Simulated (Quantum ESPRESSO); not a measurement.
# Counting the atoms in a cell of LaBi

LaBi in the cubic space group Fm3̄m, with a = 6.561 Å. This is the relaxed structure, by vdW-DF in Quantum ESPRESSO.

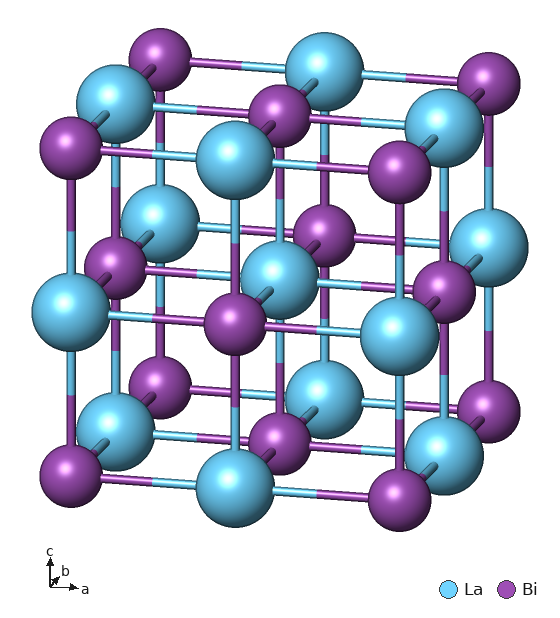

An atom on a face belongs half to this cell, one on an edge a quarter and one at a corner an eighth, since the neighbouring cells share it. That gives:

| element | place | drawn | share of each | atoms |
| --- | --- | --- | --- | --- |
| La | on an edge | 12 | 1/4 | 3 |
| La | inside | 1 | 1 | 1 |
| Bi | at a corner | 8 | 1/8 | 1 |
| Bi | on a face | 6 | 1/2 | 3 |

So the cell holds 4 La and 4 Bi, which is four formula units of LaBi.

Its volume is 282.49 Å³ and the atoms in it weigh 1391.54 u, so the density is 1391.54 × 1.6605 / 282.49 = 8.18 g/cm³.

Cost of the run (Quantum ESPRESSO's pw.x, cell relaxation, vdW-DF-cx, LaBi, 2 atoms, k-mesh 8×8×8, cutoff 612.3 eV): 2 min of wall time on 4 MPI ranks of Arm Neoverse V2, shared host.

[This study's Quantum ESPRESSO runs used version 7.5.]
